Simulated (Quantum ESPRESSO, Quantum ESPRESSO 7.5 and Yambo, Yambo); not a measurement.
**A GW chain in Yambo: WSeS (2H monolayer (Janus))**

How does a plane-wave GW calculation on WSeS (2H monolayer (Janus)) run from the first input to the gap?

Program: Quantum ESPRESSO 7.5 and Yambo 5.3.0. Level of theory: PBE and many-body steps on it, plane waves. Results are calculated unless marked as measured.

**Experimental background.**

- Gap 1.84 eV: optical gap, neutral exciton emission from PL; photoluminescence; 300 K; monolayer (non-encapsulated monolayer on SiO2/Si) (“The Defects Genome of 2D Janus Transition Metal Dichalcogenides”, 2024, arxiv:2403.06165).

### Step 1. Starting point

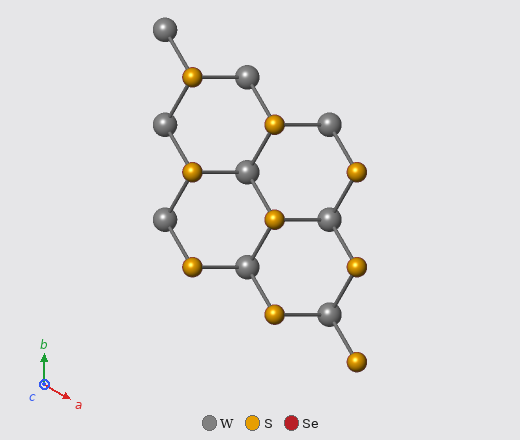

The starting structure, seen from above (tungsten grey, sulfur orange, selenium red). 3×3×1 cells are drawn.

The cell holds 3 atoms: 1 W, 1 S and 1 Se. Its edges and angles: a = 3.253 Å, b = 3.253 Å, c = 16.000 Å, α = 90.0°, β = 90.0°, γ = 120.0°. Vacuum lies along c.

Structure file:

```cif
data_structure
_symmetry_space_group_name_H-M 'P 1'
_symmetry_Int_Tables_number 1
_cell_length_a 3.2527
_cell_length_b 3.2527
_cell_length_c 16.0000
_cell_angle_alpha 90.000
_cell_angle_beta 90.000
_cell_angle_gamma 120.000
_cell_volume 146.60
loop_
_atom_site_label
_atom_site_type_symbol
_atom_site_fract_x
_atom_site_fract_y
_atom_site_fract_z
_atom_site_occupancy
W1 W 0.33333 0.66667 0.50369 1
S2 S 0.66667 0.33333 0.59974 1
Se3 Se 0.66667 0.33333 0.39657 1
```

The structure was relaxed with PBE. The runs that relaxed it are not among those shown. Spin-orbit coupling is left out unless a step names it.

### Step 2. Ground state

This step: Quantum ESPRESSO 7.5; DFT, PBE, plane waves, norm-conserving pseudopotentials.

The ground-state density comes first.

pw.in reads:

```
&control
  calculation = 'scf'
  prefix = 'x'
  outdir = 'o'
  pseudo_dir = 'pseudo'
/
&system
  ibrav = 0
  nat = 3
  ntyp = 3
  ecutwfc = 104.0
  nbnd = 27
  force_symmorphic = .true.
/
&electrons
  conv_thr = 1e-10
  electron_maxstep = 80
  mixing_beta = 0.5
/
ATOMIC_SPECIES
  W 183.84 W.upf
  S 32.06 S.upf
  Se 78.971 Se.upf
CELL_PARAMETERS angstrom
  3.2527335269 -0.0000000002 0.0000000000
  -1.6263667633 2.8169498662 0.0000000000
  0.0000000000 0.0000000000 16.0000000000
ATOMIC_POSITIONS crystal
  W 0.3333333333 0.6666666667 0.5036869203
  S 0.6666666667 0.3333333333 0.5997416286
  Se 0.6666666667 0.3333333333 0.3965714510
K_POINTS automatic
  12 12 1 0 0 0
```

On the command line:

```console
> OMP_NUM_THREADS=1 mpirun -n 4 pw.x -nk 4 -in pw.in > pw.out
```

The log of the run:

```text
Program PWSCF v.7.5 starts

     This program is part of the open-source Quantum ESPRESSO suite
     for quantum simulation of materials; please cite
         "P. Giannozzi et al., J. Phys.:Condens. Matter 21 395502 (2009);
         "P. Giannozzi et al., J. Phys.:Condens. Matter 29 465901 (2017);
         "P. Giannozzi et al., J. Chem. Phys. 152 154105 (2020);
     in publications or presentations arising from this work. More details at
     Message from routine setup:
     using ibrav=0 with symmetry is DISCOURAGED, use correct ibrav instead

     G-vector sticks info

     bravais-lattice index     =            0
     lattice parameter (alat)  =       6.1468  a.u.
     unit-cell volume          =     989.3369 (a.u.)^3
     number of atoms/cell      =            3
     number of atomic types    =            3
     number of electrons       =        44.00
     number of Kohn-Sham states=           27
     kinetic-energy cutoff     =     104.0000  Ry
     charge density cutoff     =     416.0000  Ry
     scf convergence threshold =      1.0E-10
     mixing beta               =       0.5000
     number of iterations used =            8  plain     mixing
     Exchange-correlation= PBE
                           (   1   4   3   4   0   0   0)

     celldm(1)=   6.146776  celldm(2)=   0.000000  celldm(3)=   0.000000
     celldm(4)=   0.000000  celldm(5)=   0.000000  celldm(6)=   0.000000

     crystal axes: (cart. coord. in units of alat)
               a(1) = (   1.000000  -0.000000   0.000000 )
               a(2) = (  -0.500000   0.866025   0.000000 )
               a(3) = (   0.000000   0.000000   4.918940 )

     reciprocal axes: (cart. coord. in units 2 pi/alat)
               b(1) = (  1.000000  0.577350 -0.000000 )
               b(2) = (  0.000000  1.154701 -0.000000 )
               b(3) = ( -0.000000 -0.000000  0.203296 )
     Pseudo is Norm-conserving + core correction, Zval = 14.0
     Generated using ONCVPSP code by D. R. Hamann
     Using radial grid of 1396 points,  8 beta functions with:
     Pseudo is Norm-conserving + core correction, Zval =  6.0
     Generated using ONCVPSP code by D. R. Hamann
     Using radial grid of 1146 points,  6 beta functions with:
     Pseudo is Norm-conserving + core correction, Zval = 24.0
     Generated using ONCVPSP code by D. R. Hamann
     Using radial grid of 1214 points,  6 beta functions with:
     W                14.00   183.84000     W ( 1.00)
     S                 6.00    32.06000     S ( 1.00)
     Se               24.00    78.97100     Se( 1.00)

      6 Sym. Ops. (no inversion) found

   Cartesian axes

     site n.     atom                  positions (alat units)
         1        W      tau(   1) = (  -0.0000000   0.5773503   2.4776056  )
         2        S      tau(   2) = (   0.5000000   0.2886751   2.9500929  )
         3        Se     tau(   3) = (   0.5000000   0.2886751   1.9507110  )

     number of k points=    19
                       cart. coord. in units 2pi/alat
        k(    1) = (   0.0000000   0.0000000   0.0000000), wk =   0.0138889
        k(    2) = (   0.0000000   0.0962250   0.0000000), wk =   0.0833333
        k(    3) = (   0.0000000   0.1924501   0.0000000), wk =   0.0833333
        k(    4) = (   0.0000000   0.2886751   0.0000000), wk =   0.0833333
        k(    5) = (   0.0000000   0.3849002   0.0000000), wk =   0.0833333
        k(    6) = (   0.0000000   0.4811252   0.0000000), wk =   0.0833333
        k(    7) = (  -0.0000000  -0.5773503   0.0000000), wk =   0.0416667
        k(    8) = (   0.0833333   0.1443376   0.0000000), wk =   0.0833333
        k(    9) = (   0.0833333   0.2405626   0.0000000), wk =   0.1666667
        k(   10) = (   0.0833333   0.3367877   0.0000000), wk =   0.1666667
     [... 7 further rows ...]
        k(   18) = (   0.2500000   0.5292377   0.0000000), wk =   0.1666667
        k(   19) = (   0.3333333   0.5773503   0.0000000), wk =   0.0277778

     Dense  grid:   141497 G-vectors     FFT dimensions: (  40,  40, 200)

     Initial potential from superposition of free atoms

     starting charge      43.9994, renormalised to      44.0000
     Starting wfcs are   27 randomized atomic wfcs

     per-process dynamical memory:   124.4 Mb

     Self-consistent Calculation

     iteration #  1     ecut=   104.00 Ry     beta= 0.50

     Threshold (ethr) on eigenvalues was too large:
     Diagonalizing with lowered threshold

     total energy              =    -850.42920644 Ry
     estimated scf accuracy    <       0.09941937 Ry

     iteration #  2     ecut=   104.00 Ry     beta= 0.50

     total energy              =    -850.41548202 Ry
     estimated scf accuracy    <       0.18955997 Ry

     iteration #  3     ecut=   104.00 Ry     beta= 0.50

     total energy              =    -850.44920778 Ry
     estimated scf accuracy    <       0.05633437 Ry

     iteration #  4     ecut=   104.00 Ry     beta= 0.50

     total energy              =    -850.45464945 Ry
     estimated scf accuracy    <       0.00199944 Ry

     iteration #  5     ecut=   104.00 Ry     beta= 0.50

     total energy              =    -850.45500865 Ry
     estimated scf accuracy    <       0.00250658 Ry

     iteration #  6     ecut=   104.00 Ry     beta= 0.50

     total energy              =    -850.45527810 Ry
     estimated scf accuracy    <       0.00006362 Ry

     iteration #  7     ecut=   104.00 Ry     beta= 0.50

     total energy              =    -850.45529289 Ry
     estimated scf accuracy    <       0.00000674 Ry

     iteration #  8     ecut=   104.00 Ry     beta= 0.50

     total energy              =    -850.45529381 Ry
     estimated scf accuracy    <       0.00000048 Ry

     iteration #  9     ecut=   104.00 Ry     beta= 0.50

     total energy              =    -850.45529395 Ry
     estimated scf accuracy    <       0.00000005 Ry

     iteration # 10     ecut=   104.00 Ry     beta= 0.50

     total energy              =    -850.45529396 Ry
     estimated scf accuracy    <          3.2E-09 Ry

     iteration # 11     ecut=   104.00 Ry     beta= 0.50

     End of self-consistent calculation

          k = 0.0000 0.0000 0.0000 ( 17583 PWs)   bands (ev):

  -206.3350-145.8337-145.8337-145.7891 -72.5243 -46.0289 -46.0289 -45.9901
   -45.9901 -45.9764 -36.7492 -36.6164 -36.6164 -13.2002 -11.7206  -4.6534
    -1.1561  -1.1561  -0.6767   0.2598   0.2598   1.4630   4.4247   4.4247
     4.6620   4.6620   5.8029

          k = 0.0000 0.0962 0.0000 ( 17633 PWs)   bands (ev):

  -206.3350-145.8337-145.8337-145.7891 -72.5235 -46.0289 -46.0285 -45.9902
   -45.9902 -45.9762 -36.7459 -36.6342 -36.6205 -13.0936 -11.6727  -4.5214
    -1.4823  -1.0779  -0.8418   0.1122   0.2504   1.4175   4.2374   4.3195
     4.4814   4.6779   6.0373

          k = 0.0000 0.1925 0.0000 ( 17645 PWs)   bands (ev):

  -206.3350-145.8337-145.8337-145.7891 -72.5213 -46.0289 -46.0276 -45.9906
   -45.9903 -45.9758 -36.7367 -36.6826 -36.6319 -12.7884 -11.5367  -4.1593
    -2.1650  -1.3692  -0.9379  -0.1462   0.1127   1.1831   3.7130   4.2417
     4.2727   5.0887   6.4706

          k = 0.0000 0.2887 0.0000 ( 17667 PWs)   bands (ev):

     [... further k-points ...]

     highest occupied, lowest unoccupied level (ev):     1.5289    3.2240

!    total energy              =    -850.45529396 Ry
     estimated scf accuracy    <          5.3E-11 Ry

     The total energy is the sum of the following terms:
     one-electron contribution =   -2606.54658063 Ry
     hartree contribution      =    1271.34020163 Ry
     xc contribution           =     -97.21400379 Ry
     ewald contribution        =     581.96508882 Ry

     convergence has been achieved in  11 iterations

     XML data file, charge density, pseudopotentials, collected wavefunctions

=------------------------------------------------------------------------------=
   JOB DONE.
=------------------------------------------------------------------------------=
```

It took 48 s on 4 MPI ranks of Arm Neoverse V1, shared host; peak memory 0.77 GiB; 3.2 min of CPU time.

This step gave:

```
total energy               : -11571.0337 eV
gap                        : 1.695 eV
k of the valence top       : 0.3333, 0.3333, 0
k of the conduction bottom : 0.3333, 0.3333, 0
least direct gap           : 1.695 eV
```

The gap is direct, at (0.333, 0.333, 0.000).

### Step 3. Bands along the symmetry lines

The cheap functional maps the bands first; the places of the edges decide which points the dearer methods must see.

pw.in reads:

```
&control
  calculation = 'bands'
  prefix = 'x'
  outdir = 'o'
  pseudo_dir = 'pseudo'
/
&system
  ibrav = 0
  nat = 3
  ntyp = 3
  ecutwfc = 104.0
  nbnd = 28
  force_symmorphic = .true.
/
&electrons
  conv_thr = 1e-9
  electron_maxstep = 80
  diago_full_acc = .true.
  diago_thr_init = 5e-6
/
ATOMIC_SPECIES
  W 183.84 W.upf
  S 32.06 S.upf
  Se 78.971 Se.upf
CELL_PARAMETERS angstrom
  3.2527335269 -0.0000000002 0.0000000000
  -1.6263667633 2.8169498662 0.0000000000
  0.0000000000 0.0000000000 16.0000000000
ATOMIC_POSITIONS crystal
  W 0.3333333333 0.6666666667 0.5036869203
  S 0.6666666667 0.3333333333 0.5997416286
  Se 0.6666666667 0.3333333333 0.3965714510
K_POINTS crystal
  25
  0.00000000 0.00000000 0.00000000 1
  0.06250000 0.00000000 0.00000000 1
  0.12500000 0.00000000 0.00000000 1
  0.18750000 0.00000000 0.00000000 1
  0.25000000 0.00000000 0.00000000 1
  0.31250000 0.00000000 0.00000000 1
  0.37500000 0.00000000 0.00000000 1
  0.43750000 0.00000000 0.00000000 1
  0.50000000 0.00000000 0.00000000 1
  0.47916667 0.04166667 0.00000000 1
  0.45833333 0.08333333 0.00000000 1
  0.43750000 0.12500000 0.00000000 1
  0.41666666 0.16666666 0.00000000 1
  0.39583333 0.20833333 0.00000000 1
  0.37500000 0.25000000 0.00000000 1
  0.35416666 0.29166666 0.00000000 1
  0.33333333 0.33333333 0.00000000 1
  0.29166666 0.29166666 0.00000000 1
  0.25000000 0.25000000 0.00000000 1
  0.20833333 0.20833333 0.00000000 1
  0.16666666 0.16666666 0.00000000 1
  0.12500000 0.12500000 0.00000000 1
  0.08333333 0.08333333 0.00000000 1
  0.04166667 0.04166667 0.00000000 1
  0.00000000 0.00000000 0.00000000 1
```

The log of the run:

```text
[banner, memory and clock lines left out]
Program PWSCF v.7.5 starts

     Atomic positions and unit cell read from directory:
     o/x.save/

     Message from routine setup:
     using ibrav=0 with symmetry is DISCOURAGED, use correct ibrav instead

     G-vector sticks info

     bravais-lattice index     =            0
     lattice parameter (alat)  =       6.1468  a.u.
     unit-cell volume          =     989.3369 (a.u.)^3
     number of atoms/cell      =            3
     number of atomic types    =            3
     number of electrons       =        44.00
     number of Kohn-Sham states=           28
     kinetic-energy cutoff     =     104.0000  Ry
     charge density cutoff     =     416.0000  Ry
     Exchange-correlation= PBE
                           (   1   4   3   4   0   0   0)

     celldm(1)=   6.146776  celldm(2)=   0.000000  celldm(3)=   0.000000
     celldm(4)=   0.000000  celldm(5)=   0.000000  celldm(6)=   0.000000

     crystal axes: (cart. coord. in units of alat)
               a(1) = (   1.000000  -0.000000   0.000000 )
               a(2) = (  -0.500000   0.866025   0.000000 )
               a(3) = (   0.000000   0.000000   4.918940 )

     reciprocal axes: (cart. coord. in units 2 pi/alat)
               b(1) = (  1.000000  0.577350 -0.000000 )
               b(2) = (  0.000000  1.154701 -0.000000 )
               b(3) = ( -0.000000 -0.000000  0.203296 )
     Pseudo is Norm-conserving + core correction, Zval = 14.0
     Generated using ONCVPSP code by D. R. Hamann
     Using radial grid of 1396 points,  8 beta functions with:
     Pseudo is Norm-conserving + core correction, Zval =  6.0
     Generated using ONCVPSP code by D. R. Hamann
     Using radial grid of 1146 points,  6 beta functions with:
     Pseudo is Norm-conserving + core correction, Zval = 24.0
     Generated using ONCVPSP code by D. R. Hamann
     Using radial grid of 1214 points,  6 beta functions with:
     W                14.00   183.84000     W ( 1.00)
     S                 6.00    32.06000     S ( 1.00)
     Se               24.00    78.97100     Se( 1.00)

      6 Sym. Ops. (no inversion) found

   Cartesian axes

     site n.     atom                  positions (alat units)
         1        W      tau(   1) = (  -0.0000000   0.5773503   2.4776056  )
         2        S      tau(   2) = (   0.5000000   0.2886751   2.9500929  )
         3        Se     tau(   3) = (   0.5000000   0.2886751   1.9507110  )

     number of k points=    25
                       cart. coord. in units 2pi/alat
        k(    1) = (   0.0000000   0.0000000   0.0000000), wk =   0.0800000
        k(    2) = (   0.0625000   0.0360844   0.0000000), wk =   0.0800000
        k(    3) = (   0.1250000   0.0721688   0.0000000), wk =   0.0800000
[...]
[... 13 further rows ...]
        k(   24) = (   0.0416667   0.0721688   0.0000000), wk =   0.0800000
        k(   25) = (   0.0000000   0.0000000   0.0000000), wk =   0.0800000

     Dense  grid:   141497 G-vectors     FFT dimensions: (  40,  40, 200)

     The potential is recalculated from file :
     o/x.save/charge-density

     Starting wfcs are   27 randomized atomic wfcs +    1 random wfcs

     Band Structure Calculation

     End of band structure calculation

          k = 0.0000 0.0000 0.0000 ( 17583 PWs)   bands (ev):

  -206.3351-145.8337-145.8337-145.7891 -72.5243 -46.0289 -46.0289 -45.9901
   -45.9901 -45.9764 -36.7492 -36.6164 -36.6164 -13.2002 -11.7206  -4.6534
    -1.1561  -1.1561  -0.6767   0.2598   0.2598   1.4630   4.4247   4.4247
     4.6620   4.6620   5.8027   6.6161

          k = 0.0625 0.0361 0.0000 ( 17637 PWs)   bands (ev):

  -206.3351-145.8337-145.8337-145.7891 -72.5239 -46.0289 -46.0287 -45.9902
   -45.9901 -45.9763 -36.7473 -36.6265 -36.6187 -13.1399 -11.6935  -4.5786
[...]
4.4899   4.6389   5.9512   6.7176

          k = 0.1250 0.0722 0.0000 ( 17649 PWs)   bands (ev):

  -206.3351-145.8337-145.8337-145.7891 -72.5226 -46.0289 -46.0282 -45.9904
[...]
4.3773   4.8598   6.2347   6.9499

[...]
k = 0.0417 0.0722 0.0000 ( 17640 PWs)   bands (ev):

  -206.3351-145.8337-145.8337-145.7891 -72.5237 -46.0289 -46.0287 -45.9902
[...]
4.4989   4.6496   5.9904   6.7442

          k = 0.0000 0.0000 0.0000 ( 17583 PWs)   bands (ev):

  -206.3351-145.8337-145.8337-145.7891 -72.5243 -46.0289 -46.0289 -45.9901
   -45.9901 -45.9764 -36.7492 -36.6164 -36.6164 -13.2002 -11.7206  -4.6534
    -1.1561  -1.1561  -0.6767   0.2598   0.2598   1.4630   4.4247   4.4247
     4.6620   4.6620   5.8026   6.6162

     XML data file, pseudopotentials, collected wavefunctions
```

Run time: 19 s. Hardware: 4 MPI ranks; peak memory 0.56 GiB.

This step gave:

| Quantity | Value |
| --- | --- |
| gap | 1.695 eV |
| k of the valence top | 0.3333, 0.3333, 0 |
| k of the conduction bottom | 0.3333, 0.3333, 0 |
| least direct gap | 1.695 eV |

The gap is 1.695 eV, as in the run before at this level.

The electronic bands at the labelled points (eV, zero at the top of the highest filled band):

```tsv
point	band 19	band 20	band 21	band 22	band 23	band 24	band 25	band 26
Γ	-2.21	-1.27	-1.27	-0.07	2.90	2.90	3.13	3.13
M	-3.19	-2.12	-1.03	-0.90	2.61	2.95	3.82	4.53
K	-3.79	-3.24	-2.32	0.00	1.70	3.10	3.74	5.17
Γ	-2.21	-1.27	-1.27	-0.07	2.90	2.90	3.13	3.13
```

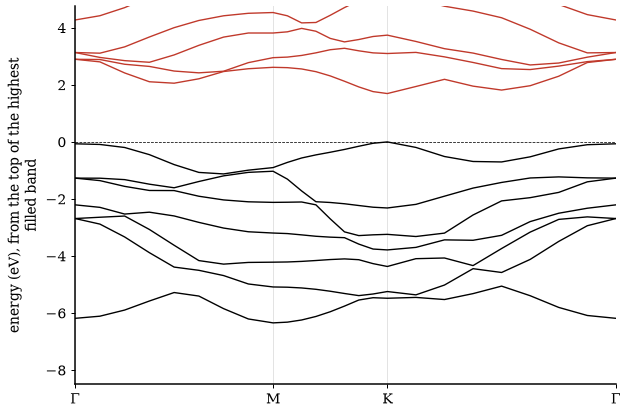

Electronic bands along the path; lines of filled and empty bands in two colours.

(Part 1 of 3 ends here.)

[Paths, hosts, dates, memory and timing lines, banners, echoed tables and standing remarks are left out of the program output.]

[Logs are printed without paths, hosts, clocks, repeated set-up lines and the standing remarks that a program may print on its own settings, such as how far it seeks lower states.]

[Runs of the session that timed out or met a known fault of the program may be left out.]

[Hosts, paths, dates, database ids (printed as entryN), source tags and the programs' standing remarks are cut or masked in the printed files.]
